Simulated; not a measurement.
**Charge state −1 of Si_N in AlN (P6_3mc)**

Wanted: the geometry of Si_N at charge −1 in AlN (P6_3mc), and the states that it brings. We take a cell of 72 host atoms with 1 N taken out and 1 Si put in.

Calculated with an electronic-structure code; plane-wave PAW DFT, r2SCAN; relaxation and single points of a defect supercell at fixed charge in a uniform background.

### 1. The structure

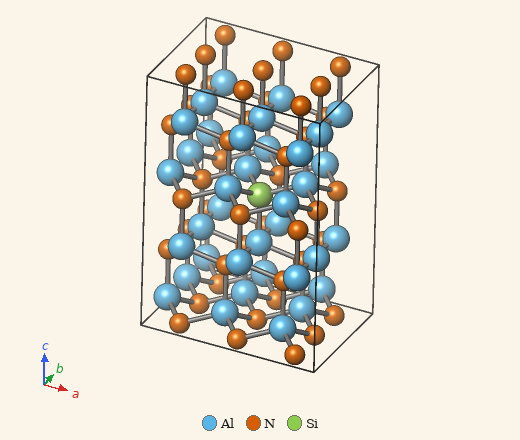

Start, viewed slightly off an axis; aluminium blue, nitrogen orange, silicon green. Some periodic images of atoms are drawn too.

The cell holds 72 atoms: 36 Al, 35 N and 1 Si. Cell: a = 9.320 Å, b = 9.320 Å, c = 9.956 Å, α = 90.0°, β = 90.0°, γ = 120.0°. It derives from AlN (space group P6_3mc). Nearest the centre at fractional (0.556, 0.444, 0.440): Si35 at 0.00 Å, Al26 at 1.89 Å, Al58 at 1.89 Å, Al34 at 1.89 Å, Al33 at 1.90 Å, N28 at 3.07 Å, N32 at 3.07 Å, N60 at 3.07 Å. The cell carries charge −1.

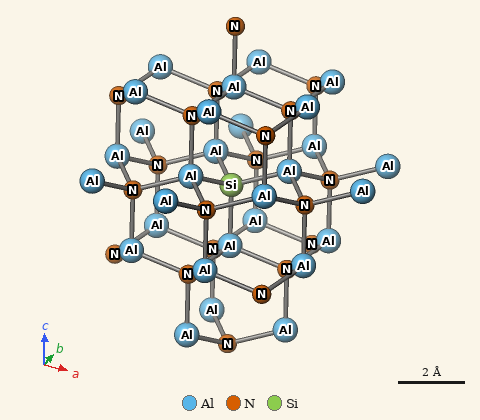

The atoms within 5 Å of the centre.

Coordinates:

```xyz
72
Lattice="9.3196 0.0000 0.0000 -4.6598 8.0710 0.0000 0.0000 0.0000 9.9565" Properties=species:S:1:pos:R:3 pbc="T T T"
Al    1.5533    0.8968    2.4852
Al    0.0000    1.7936    4.9743
N     1.5533    0.8968    4.3848
N     0.0000    1.7936    1.8957
Al    1.5533    0.8968    7.4634
Al    0.0000    1.7936    9.9525
N     1.5533    0.8968    9.3631
N     0.0000    1.7936    6.8739
Al    0.0000    3.5871    2.4852
Al   -1.5533    4.4839    4.9743
N     0.0000    3.5871    4.3848
N    -1.5533    4.4839    1.8957
Al    0.0000    3.5871    7.4634
Al   -1.5533    4.4839    9.9525
N     0.0000    3.5871    9.3631
N    -1.5533    4.4839    6.8739
Al   -1.5533    6.2774    2.4852
Al   -3.1065    7.1742    4.9743
N    -1.5533    6.2774    4.3848
N    -3.1065    7.1742    1.8957
Al   -1.5533    6.2774    7.4634
Al   -3.1065    7.1742    9.9525
N    -1.5533    6.2774    9.3631
N    -3.1065    7.1742    6.8739
Al    4.6598    0.8968    2.4852
Al    3.1065    1.7936    4.9743
N     4.6598    0.8968    4.3848
N     3.1065    1.7936    1.8957
Al    4.6598    0.8968    7.4634
Al    3.1065    1.7936    9.9525
N     4.6598    0.8968    9.3631
N     3.1065    1.7936    6.8739
Al    3.1065    3.5871    2.4852
Al    1.5533    4.4839    4.9743
Si    3.1065    3.5871    4.3848
N     1.5533    4.4839    1.8957
Al    3.1065    3.5871    7.4634
Al    1.5533    4.4839    9.9525
N     3.1065    3.5871    9.3631
N     1.5533    4.4839    6.8739
Al    1.5533    6.2774    2.4852
Al    0.0000    7.1742    4.9743
N     1.5533    6.2774    4.3848
N     0.0000    7.1742    1.8957
Al    1.5533    6.2774    7.4634
Al    0.0000    7.1742    9.9525
N     1.5533    6.2774    9.3631
N     0.0000    7.1742    6.8739
Al    7.7663    0.8968    2.4852
Al    6.2130    1.7936    4.9743
N     7.7663    0.8968    4.3848
N     6.2130    1.7936    1.8957
Al    7.7663    0.8968    7.4634
Al    6.2130    1.7936    9.9525
N     7.7663    0.8968    9.3631
N     6.2130    1.7936    6.8739
Al    6.2130    3.5871    2.4852
Al    4.6598    4.4839    4.9743
N     6.2130    3.5871    4.3848
N     4.6598    4.4839    1.8957
Al    6.2130    3.5871    7.4634
Al    4.6598    4.4839    9.9525
N     6.2130    3.5871    9.3631
N     4.6598    4.4839    6.8739
Al    4.6598    6.2774    2.4852
Al    3.1065    7.1742    4.9743
N     4.6598    6.2774    4.3848
N     3.1065    7.1742    1.8957
Al    4.6598    6.2774    7.4634
Al    3.1065    7.1742    9.9525
N     4.6598    6.2774    9.3631
N     3.1065    7.1742    6.8739
```

Known beforehand: the electronic dielectric constant, (4.49, 4.49, 4.72), and the static one, (8.15, 8.15, 9.65), computed on the host (DFPT, PBEsol, on the r2SCAN cell), and a cell off the functional's own equilibrium shifts the ionic part.

The cell's shortest repeat is 9.3 Å.

### 2. Relaxation, r2SCAN

Each atom starts 0.05 Å or so off its site in a random direction: a symmetric start keeps its symmetry, and would miss off-centre moves and Jahn–Teller distortions. Forces are taken at one point at (¼, ¼, ¼). The cell holds 1 electron more than the neutral one, with a uniform background that keeps it neutral on the whole.

qm1.relax/input.yaml reads:

```yaml
crystal:
  lattice:
    - [9.31956554, 9.0e-08, 0.0]
    - [-4.65978284, 8.07098046, 0.0]
    - [0.0, 0.0, 9.95647772]
  atoms:
    - { symbol: Al, position: [0.22222222, 0.11111111, 0.24960167] }
    - { symbol: Al, position: [0.11111111, 0.22222222, 0.49960167] }
    - { symbol: "N", position: [0.22222222, 0.11111111, 0.44039833] }
    - { symbol: "N", position: [0.11111111, 0.22222222, 0.19039833] }
    - { symbol: Al, position: [0.22222222, 0.11111111, 0.74960167] }
    - { symbol: Al, position: [0.11111111, 0.22222222, 0.99960167] }
    - { symbol: "N", position: [0.22222222, 0.11111111, 0.94039833] }
    - { symbol: "N", position: [0.11111111, 0.22222222, 0.69039833] }
    - { symbol: Al, position: [0.22222222, 0.44444444, 0.24960167] }
    - { symbol: Al, position: [0.11111111, 0.55555556, 0.49960167] }
    - { symbol: "N", position: [0.22222222, 0.44444444, 0.44039833] }
    - { symbol: "N", position: [0.11111111, 0.55555556, 0.19039833] }
    - { symbol: Al, position: [0.22222222, 0.44444444, 0.74960167] }
    - { symbol: Al, position: [0.11111111, 0.55555556, 0.99960167] }
    - { symbol: "N", position: [0.22222222, 0.44444444, 0.94039833] }
    - { symbol: "N", position: [0.11111111, 0.55555556, 0.69039833] }
    - { symbol: Al, position: [0.22222222, 0.77777778, 0.24960167] }
    - { symbol: Al, position: [0.11111111, 0.88888889, 0.49960167] }
    - { symbol: "N", position: [0.22222222, 0.77777778, 0.44039833] }
    - { symbol: "N", position: [0.11111111, 0.88888889, 0.19039833] }
    - { symbol: Al, position: [0.22222222, 0.77777778, 0.74960167] }
    - { symbol: Al, position: [0.11111111, 0.88888889, 0.99960167] }
    - { symbol: "N", position: [0.22222222, 0.77777778, 0.94039833] }
    - { symbol: "N", position: [0.11111111, 0.88888889, 0.69039833] }
    - { symbol: Al, position: [0.55555556, 0.11111111, 0.24960167] }
    - { symbol: Al, position: [0.44444444, 0.22222222, 0.49960167] }
    - { symbol: "N", position: [0.55555556, 0.11111111, 0.44039833] }
    - { symbol: "N", position: [0.44444444, 0.22222222, 0.19039833] }
    - { symbol: Al, position: [0.55555556, 0.11111111, 0.74960167] }
    - { symbol: Al, position: [0.44444444, 0.22222222, 0.99960167] }
    - { symbol: "N", position: [0.55555556, 0.11111111, 0.94039833] }
    - { symbol: "N", position: [0.44444444, 0.22222222, 0.69039833] }
    - { symbol: Al, position: [0.55555556, 0.44444444, 0.24960167] }
    - { symbol: Al, position: [0.44444444, 0.55555556, 0.49960167] }
    - { symbol: Si, position: [0.55555556, 0.44444444, 0.44039833] }
    - { symbol: "N", position: [0.44444444, 0.55555556, 0.19039833] }
    - { symbol: Al, position: [0.55555556, 0.44444444, 0.74960167] }
    - { symbol: Al, position: [0.44444444, 0.55555556, 0.99960167] }
    - { symbol: "N", position: [0.55555556, 0.44444444, 0.94039833] }
    - { symbol: "N", position: [0.44444444, 0.55555556, 0.69039833] }
    - { symbol: Al, position: [0.55555556, 0.77777778, 0.24960167] }
    - { symbol: Al, position: [0.44444444, 0.88888889, 0.49960167] }
    - { symbol: "N", position: [0.55555556, 0.77777778, 0.44039833] }
    - { symbol: "N", position: [0.44444444, 0.88888889, 0.19039833] }
    - { symbol: Al, position: [0.55555556, 0.77777778, 0.74960167] }
    - { symbol: Al, position: [0.44444444, 0.88888889, 0.99960167] }
    - { symbol: "N", position: [0.55555556, 0.77777778, 0.94039833] }
    - { symbol: "N", position: [0.44444444, 0.88888889, 0.69039833] }
    - { symbol: Al, position: [0.88888889, 0.11111111, 0.24960167] }
    - { symbol: Al, position: [0.77777778, 0.22222222, 0.49960167] }
    - { symbol: "N", position: [0.88888889, 0.11111111, 0.44039833] }
    - { symbol: "N", position: [0.77777778, 0.22222222, 0.19039833] }
    - { symbol: Al, position: [0.88888889, 0.11111111, 0.74960167] }
    - { symbol: Al, position: [0.77777778, 0.22222222, 0.99960167] }
    - { symbol: "N", position: [0.88888889, 0.11111111, 0.94039833] }
    - { symbol: "N", position: [0.77777778, 0.22222222, 0.69039833] }
    - { symbol: Al, position: [0.88888889, 0.44444444, 0.24960167] }
    - { symbol: Al, position: [0.77777778, 0.55555556, 0.49960167] }
    - { symbol: "N", position: [0.88888889, 0.44444444, 0.44039833] }
    - { symbol: "N", position: [0.77777778, 0.55555556, 0.19039833] }
    - { symbol: Al, position: [0.88888889, 0.44444444, 0.74960167] }
    - { symbol: Al, position: [0.77777778, 0.55555556, 0.99960167] }
    - { symbol: "N", position: [0.88888889, 0.44444444, 0.94039833] }
    - { symbol: "N", position: [0.77777778, 0.55555556, 0.69039833] }
    - { symbol: Al, position: [0.88888889, 0.77777778, 0.24960167] }
    - { symbol: Al, position: [0.77777778, 0.88888889, 0.49960167] }
    - { symbol: "N", position: [0.88888889, 0.77777778, 0.44039833] }
    - { symbol: "N", position: [0.77777778, 0.88888889, 0.19039833] }
    - { symbol: Al, position: [0.88888889, 0.77777778, 0.74960167] }
    - { symbol: Al, position: [0.77777778, 0.88888889, 0.99960167] }
    - { symbol: "N", position: [0.88888889, 0.77777778, 0.94039833] }
    - { symbol: "N", position: [0.77777778, 0.88888889, 0.69039833] }
  host:
    repeats: [3, 3, 2]
    atoms:
      - { symbol: Al, position: [0.66666667, 0.33333333, 0.49920333] }
      - { symbol: Al, position: [0.33333333, 0.66666667, 0.99920333] }
      - { symbol: "N", position: [0.66666667, 0.33333333, 0.88079667] }
      - { symbol: "N", position: [0.33333333, 0.66666667, 0.38079667] }
total_charge: -1
basis:
  ecutwfc: 500
  xc_grid: 2
hamiltonian:
  xc: r2scan
  pseudopotentials: { kind: paw, paw: { folder: soft_1 } }
kpoints:
  mp_grid: { grid: [1, 1, 1], shift: [0.25, 0.25, 0.25] }
scf:
  occupations: { method: fixed }
  max_iter: 60
output:
  forces: true
  charged_corrections:
    epsilon: [4.49, 4.49, 4.72]
    static_epsilon: [8.15, 8.15, 9.65]
    defect_position: [0.555556, 0.444444, 0.440398]
relax:
  f_tol: 0.02
  max_steps: 80
  random_displacement: { amplitude: 0.05, seed: 4855 }
checkpoint:
  write: "../qm1.relax.run"
  compress: false
  write_wavefunctions: true
  write_every: 100000
```

Run with:

```console
$ dft run input.yaml --threads 4 --pin off --max-ram 7536MiB --backend cpu --events-out ev --progress --plain --runs-dir out
```

Numbers of over 12 decimals in the logs are rounded to 6 here.

What it wrote:

```text
[... repeated set-up lines and file paths are left out, and long positions are rounded to six places ...]
Engine: dft, aarch64-unknown-linux-gnu
Pseudopotentials: kind: paw
Pseudopotential: Al, paw, valence charge 3, recommended cutoff 500 eV (meta_gga), soft_1/Al.paw
Pseudopotential: N, paw, valence charge 5, recommended cutoff 500 eV (meta_gga), soft_1/N.paw
Pseudopotential: Si, paw, valence charge 4, recommended cutoff 500 eV (meta_gga), soft_1/Si.paw
Functional definition: r2SCAN
  parameter k0 = 0.174
  parameter k1 = 0.065
  parameter a1 = 4.9479
  exchange = r2scan_x(k0 = k0, k1 = k1, a1 = a1)
  correlation = r2scan_c
Crystal: 72 atoms, lattice volume = 748.907 Å³
Basis set: ecut = 500 eV, 18913 PW (Γ), exchange–correlation on 144×144×150 points (8 copies of the dense FFT grid, shifted against one another)
Bands: 216, of which v1, the nominal top of the filled ones, is band 144 counted from 1 (143 counted from 0)
Symmetry: 1 space group operations
k-points: 1
Non-local potential: Al, projectors of the file, l = 0: 2, l = 1: 2, l = 2: 1
Non-local potential: N, projectors of the file, l = 0: 2, l = 1: 2, l = 2: 1
Non-local potential: Si, projectors of the file, l = 0: 2, l = 1: 2, l = 2: 1
PAW form: soft (Blöchl's): semilocal exchange-correlation on the pseudo side does not see the compensation charge
PAW frozen core: Al, regenerated for the run's functional (the file was generated under x = pbe(κ = 0.804, μ = 0.219515), c = pbe(β = 0.066725))
PAW frozen core: N, regenerated for the run's functional (the file was generated under x = pbe(κ = 0.804, μ = 0.219515), c = pbe(β = 0.066725))
PAW frozen core: Si, regenerated for the run's functional (the file was generated under x = pbe(κ = 0.804, μ = 0.219515), c = pbe(β = 0.066725))
PAW one-centre angular grid: Al, 302 points (default); XC on 160 Gauss nodes
PAW one-centre angular grid: N, 302 points (default); XC on 160 Gauss nodes
PAW one-centre angular grid: Si, 302 points (default); XC on 160 Gauss nodes
Initial density: superposition of atomic densities (chi_scale 0.1, normalization cell, long waves kept (reshape's long-wave potential 0.33 eV rms))
Initial wavefunctions: pseudopotential atomic-orbital guess
Functional: x = r2scan, c = r2scan; τ floored in thin density (d = 2e-4 eV/Å³)
SCF iter   1: F=—  HF=-33690.245061 eV  |F-HF|=—  |Δ(HF+E_count)|=         —  Δρ=1.28e-1  dr2=1.60e2  dr2_τ=1.81e1  ethr=3.10e-3  ⟨swp⟩=6.0  Hψ=715  notcnv=0  defer=69
preconditioner: auto → Resta (q_TF=auto, 2.327 Å⁻¹)  ε∞=3.4  [insulator: Δε(μ)=5.502 eV  Ē_g=15.019 eV  n_scr=156 (ndim 8)  ℏωp=23.0 eV  f_vac=0.000  ε∞_Penn≈3.4]
SCF iter   2: F=—  HF=-33651.858341 eV  |F-HF|=—  |Δ(HF+E_count)|=    3.84e1  Δρ=4.71e-2  dr2=1.51e1  dr2_τ=3.21e0  ethr=3.10e-3  ⟨swp⟩=4.0  Hψ=472  notcnv=0  defer=68
SCF iter   3: F=—  HF=-33654.328225 eV  |F-HF|=—  |Δ(HF+E_count)|=    2.47e0  Δρ=2.24e-2  dr2=2.92e0  dr2_τ=1.66e-1  ethr=3.10e-3  ⟨swp⟩=3.0  Hψ=349  notcnv=0  defer=66
SCF iter   4: F=—  HF=-33654.495700 eV  |F-HF|=—  |Δ(HF+E_count)|=   1.67e-1  Δρ=3.21e-3  dr2=4.92e-2  dr2_τ=6.01e-3  ethr=1.01e-3  ⟨swp⟩=2.0  Hψ=340  notcnv=0  defer=66
SCF iter   5: F=—  HF=-33654.506074 eV  |F-HF|=—  |Δ(HF+E_count)|=   1.04e-2  Δρ=8.66e-4  dr2=5.54e-3  dr2_τ=8.10e-4  ethr=1.71e-5  ⟨swp⟩=3.0  Hψ=276  notcnv=0  defer=70
SCF iter   6: F=—  HF=-33654.504926 eV  |F-HF|=—  |Δ(HF+E_count)|=   1.15e-3  Δρ=2.98e-4  dr2=6.07e-4  dr2_τ=8.20e-5  ethr=1.92e-6  ⟨swp⟩=2.0  Hψ=332  notcnv=0  defer=70
SCF iter   7: F=—  HF=-33654.504951 eV  |F-HF|=—  |Δ(HF+E_count)|=   2.45e-5  Δρ=5.71e-5  dr2=2.00e-5  dr2_τ=1.40e-6  ethr=2.11e-7  ⟨swp⟩=2.0  Hψ=294  notcnv=0  defer=70
SCF iter   8: F=-33654.504955 eV  HF=-33654.504958 eV  |F-HF|=2.20e-6  |Δ(HF+E_count)|=   6.79e-6  Δρ=2.16e-5  dr2=3.24e-6  dr2_τ=4.90e-7  ethr=3.47e-9  ⟨swp⟩=4.0  Hψ=511  notcnv=0
SCF 1 converged in 8 iterations: F = -33654.504955 eV  dr2 = 3.24e-6
  greatest PAW one-centre occupation: 0.804 electrons in one spin orbital (limit 2), on the N atom at site 59 (counted from 0), in its partial waves of l = 0
relax step   1: F+E_penalty+E_count = -33654.50495538 eV  Δ(F+E_penalty+E_count) = +0.000e0 eV  max|allowed force component| = 1.034e1 eV/Å  Δτ_max = 0.0000 Å  (8 SCF iters, dr2 threshold 1.00e-5 eV, accepted)
[...]
relax step   2: F+E_penalty+E_count = -33660.43765994 eV  Δ(F+E_penalty+E_count) = -5.933e0 eV  max|allowed force component| = 2.278e0 eV/Å  Δτ_max = 0.1948 Å  (6 SCF iters, dr2 threshold 1.00e-4 eV, accepted)
relax step   3: F+E_penalty+E_count = -33661.97784548 eV  Δ(F+E_penalty+E_count) = -1.540e0 eV  max|allowed force component| = 4.129e-1 eV/Å  Δτ_max = 0.1556 Å  (6 SCF iters, dr2 threshold 1.00e-4 eV, accepted)
relax step   4: F+E_penalty+E_count = -33662.00334156 eV  Δ(F+E_penalty+E_count) = -2.550e-2 eV  max|allowed force component| = 2.940e-1 eV/Å  Δτ_max = 0.0431 Å  (5 SCF iters, dr2 threshold 1.07e-5 eV, accepted)
relax step   5: F+E_penalty+E_count = -33662.00894613 eV  Δ(F+E_penalty+E_count) = -5.605e-3 eV  max|allowed force component| = 5.753e-2 eV/Å  Δτ_max = 0.0281 Å  (5 SCF iters, dr2 threshold 5.40e-6 eV, accepted)
relax step   6: F+E_penalty+E_count = -33662.00673945 eV  Δ(F+E_penalty+E_count) = +2.207e-3 eV  max|allowed force component| = 7.099e-2 eV/Å  Δτ_max = 0.0060 Å  (6 SCF iters, rejected (line search))
[...]
relax step   7: F+E_penalty+E_count = -33662.00942549 eV  Δ(F+E_penalty+E_count) = -4.794e-4 eV  max|allowed force component| = 7.114e-3 eV/Å  Δτ_max = 0.0029 Å  (6 SCF iters, accepted)
NSCF: frozen V_eff on 1 k-points
the band table was solved once a step of the walk had ended and its energy, with any forces and stress, was formed, with the checks that follow a solve (1193 applications of the Hamiltonian). They found nothing against the state; [...]
iter 1 solved again at ethr=1.89e-12 eV; its pass at ethr=3.10e-3 eV (dr2=5.44e-9 eV) is discarded
SCF iter   1: F=—  HF=-33662.009425 eV  |F-HF|=—  |Δ(HF+E_count)|=         —  Δρ=9.81e-7  dr2=5.41e-9  dr2_τ=4.57e-10  ethr=1.89e-12  ⟨swp⟩=2.0  Hψ=745  notcnv=0
SCF iter   2: F=-33662.009425 eV  HF=-33662.009425 eV  |F-HF|=2.20e-9  |Δ(HF+E_count)|=   2.74e-9  Δρ=5.78e-7  dr2=1.83e-9  dr2_τ=7.13e-11  ethr=1.88e-12  ⟨swp⟩=2.0  Hψ=364  notcnv=0
SCF 8 converged in 2 iterations: F = -33662.009425 eV  dr2 = 1.83e-9
NSCF: frozen V_eff on 1 k-points
the band table was solved once a step of the walk had ended and its energy, with any forces and stress, was formed, with the checks that follow a solve (780 applications of the Hamiltonian). They found nothing against the state; [...]
SCF converged after 2 iterations
Free energy (F): -33662.009425 eV
Harris-Foulkes:  -33662.009425 eV  (|F-HF|=2.20e-9)
Internal energy: -33662.009425 eV  (E = F + TS)
E sigma→0 (E₀):  -33662.009425 eV
Fermi energy:    9.101569 eV
--- Per-component energies (eV) ---
  E_band       = 457.383746
  E_kinetic    = 5630.212117
  E_local      = -7482.687935  (includes V_loc(G=0)·N_el)
  E_nonlocal   = 1571.266211
  E_hartree    = 2811.411666
  E_xc         = -3479.068374
  E_vxc        = -4236.790995  (∫ρ·V_xc dr)
  E_paw        = -22173.261173  (= ΣΔE_a)
  E_vpaw       = -871.838182  (= ΣTr[D̂ρ^β])
  E_aug_tail   = 0.000345  (compensation charges beyond the density's cutoff)
  E_vtau       = 224.398836  (kinetic-family band-sum trace: ∫τ·v_τ [+ j·A + Jᵃ·Aᵃ] dr)
  E_ewald      = -10536.607189
  E_core_change = -3.275093  (= ΣΔE_core)
  E_smearing   = -0.000000  (= −TS)
  E_closure    = 0.000000  (closes the sum)
  E_deformation_potential = -17.430775  (in the stress; not in F)
  Σ components = -33662.009425   (vs F -33662.009425, Δ=0.00e0)
--- Forces (eV/Å), atoms counted from 1 ---
  atom   1  Al    -0.00217434    -0.00150734     0.00246164
  atom   2  Al     0.00124395     0.00088598     0.00047391
  [... 23 atoms left out ...]
  atom  26  Al    -0.00122387     0.00161046     0.00000631
  [... 1 atom left out ...]
  atom  28  N     -0.00023226     0.00470455     0.00084173
  [... 3 atoms left out ...]
  atom  32  N      0.00041888    -0.00430217     0.00249228
  atom  33  Al    -0.00003212     0.00087685    -0.00221536
  atom  34  Al     0.00282471    -0.00010756    -0.00084015
  atom  35  Si    -0.00059427     0.00073952     0.00646433
  [... 4 atoms left out ...]
  atom  40  N     -0.00254748     0.00173394     0.00326639
  [... 17 atoms left out ...]
  atom  58  Al    -0.00101177    -0.00102773    -0.00031670
  [... 1 atom left out ...]
  atom  60  N     -0.00456390    -0.00330135    -0.00071214
  [... 3 atoms left out ...]
  atom  64  N      0.00219233     0.00146540     0.00219120
  [... 8 atoms left out ...]
  max |Σ_I F_I| component: 8.11e-3 eV/Å
--- Charged-cell corrections in eV (Makov–Payne, q = -1.000 e, ε = [8.150, 8.150, 9.650]) ---
  F (periodic)     = -33662.009425  (uncorrected; the corrections below are reported, never added to it)
  E_corr1          = +0.262777  (monopole, q²α_M/2ε̄L, of the cell on which ε is isotropic)
  F Makov-Payne    = -33661.746648  (F + E_corr1; no measured alignment; for a localised charge, not one spread in a band: unchecked)
  no potential alignment in this run, which stands beside a crystal: run the host's input off dft write-host-input, and read the two finished runs by dft place-levels (neither reads a slab, a wire or a sheet, whose cell leaves a vacuum)
--- Band table (eV) ---
  k-point 0: bands = ["-8.7654", "-8.4761", "-8.3843", "-8.2811", [... 208 left out ...] "17.9148", "18.0204", "18.0988", "18.2579"]
--- Relaxed structure (7 steps of the walk, 6 accepted, 0 SCFs on fresh bases) ---
  F+E_penalty+E_count = -33662.00942549 eV   max|allowed force component| = 7.114e-3 eV/Å
  atoms:
    - { symbol: Al, position: [0.225988, 0.113069, 0.250570] }
    - { symbol: Al, position: [0.114230, 0.224195, 0.499370] }
    [... 23 atoms left out ...]
    - { symbol: Al, position: [0.430018, 0.192763, 0.512655] }
    [... 1 atom left out ...]
    - { symbol: N, position: [0.441198, 0.214710, 0.176355] }
    [... 3 atoms left out ...]
    - { symbol: N, position: [0.439419, 0.211219, 0.702385] }
    - { symbol: Al, position: [0.556278, 0.445049, 0.214281] }
    - { symbol: Al, position: [0.429833, 0.571465, 0.512654] }
    - { symbol: Si, position: [0.555930, 0.445312, 0.437495] }
    [... 4 atoms left out ...]
    - { symbol: N, position: [0.439475, 0.561762, 0.702305] }
    [... 17 atoms left out ...]
    - { symbol: Al, position: [0.808524, 0.571317, 0.512601] }
    [... 1 atom left out ...]
    - { symbol: N, position: [0.786611, 0.560098, 0.176374] }
    [... 3 atoms left out ...]
    - { symbol: N, position: [0.790096, 0.561922, 0.702341] }
    [... 8 atoms left out ...]
```

Wall time 96 s (4 threads of Arm Neoverse V1, shared host); peak memory 1.6 GiB; 6.1 min of CPU time.

[end of part 1 of 2]

[Logs are printed without paths, hosts, clocks, repeated set-up lines and the standing remarks that a program may print on its own settings, such as how far it seeks lower states.]

[Hosts, paths, dates, database ids (printed as entryN), source tags and the programs' standing remarks are cut or masked in the printed files.]

[A defect's name tells the site on which it was built; relaxed atoms can leave that site.]

[For some hosts the program warned that the k-mesh of the response run may be too coarse for force constants and the static dielectric constant; such warnings are not shown here.]
